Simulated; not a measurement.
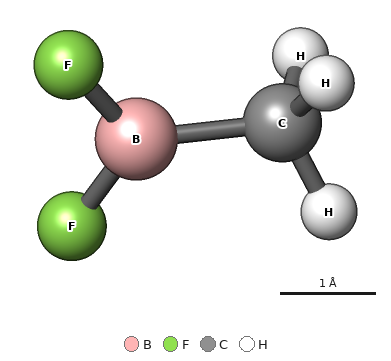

**Figure 1.** The structure as given in the input (ball-and-stick view, seen at a tilt). Bond lengths as drawn: B–C 1.55 Å, B–F 1.32 Å and C–H 1.09 to 1.10 Å.

**CH3BF2: single-point calculation**

The run: single-point calculation of CH3BF2. Method and program: RKS PBE-QIDH (frozen core)/def2-TZVPP.

The geometry comes from this level: PBE0-D4/def2-TZVP.

## Log
```
Functional definition: PBE-QIDH
  name "PBE-QIDH"
  cite "Brémond, Sancho-García, Pérez-Jiménez & Adamo, J. Chem. Phys. 141, 031101 (2014) doi:10.1063/1.4890314"
  cite "Perdew, Burke & Ernzerhof, Phys. Rev. Lett. 77, 3865 (1996) doi:10.1103/PhysRevLett.77.3865"
  parameter a = 3^(-1/3)
  parameter c = 1/3
  exchange = (1 - a)*pbe_x + a*exact_x
  correlation = (1 - c)*pbe_c + c*(mp2_os + mp2_ss)
1027 factors; integrals over basis functions are off by at most 1.2e-3 eV
mean field evaluation 1: about -7183.7575 eV, gradient 4.2e1 eV
mean field evaluation 2: about -7183.7575 eV, gradient 4.2e1 eV
mean field evaluation 4: about -7186.7457 eV, gradient 2.9e0 eV
mean field evaluation 8: about -7186.7620 eV, gradient 1.6e-2 eV
mean field evaluation 16: about -7186.7620 eV, gradient 3.4e-6 eV
mean field -7186.76201511 eV, -264.1086326929 hartree, gradient 3.4e-6 eV, S^2 0.000000; 0 other end points of the search recorded, 0 dependent functions left out
4 core orbitals not correlated: weight in the atoms' cores, before any rotation towards them, 1.000 or more for the frozen orbitals, at most 0.000 for the correlated occupied ones
reference -7186.76202526 eV, -264.1086330660 hartree; 12, 12 occupied and 150, 150 virtual orbitals, 1027 factors
second order -23.20240771 eV of doubles, -0.00000000 eV of singles
Total energy: -7194.49616116 eV, -264.3928573180 hartree
```

The run was set up as follows.

## Input file
```yaml
crystal:
  periodic: [false, false, false]
  atoms:
    - {symbol: B, position_ang: [-0.495982, -0.944355, -0.216233]}
    - {symbol: F, position_ang: [-0.135268, 0.082788, -0.967917]}
    - {symbol: F, position_ang: [0.158317, -2.073786, -0.432094]}
    - {symbol: C, position_ang: [-1.639102, -0.839619, 0.832181]}
    - {symbol: H, position_ang: [-2.587819, -1.088937, 0.342725]}
    - {symbol: H, position_ang: [-1.509089, -1.546071, 1.652794]}
    - {symbol: H, position_ang: [-1.741538, 0.171471, 1.227893]}
basis:
  gaussian: {orbitals: def2-TZVPP}
hamiltonian: {xc: {name: PBE-QIDH}}
```

Command:
```bash
dft run in.yaml --threads 4 --pin off --events-out ev --progress --plain --max-ram 66560MiB --backend cpu
```

## Summary

```json
{"quantity": "outcome", "value": "converged"}
{"quantity": "total energy", "value": "−7194.4962 eV"}
{"quantity": "mean-field energy", "value": "−7186.7620 eV"}
{"quantity": "SCF solution under orbital rotations", "value": "stable"}
{"quantity": "hardware", "value": "4 CPU threads, shared host"}
{"quantity": "wall time", "value": "1.4 s (CPU time 4.8 s)"}
{"quantity": "peak memory", "value": "0.91 GiB"}
```

Hardware used: 4 threads of AMD EPYC 7R13. The machine was shared, and the program was a development build.
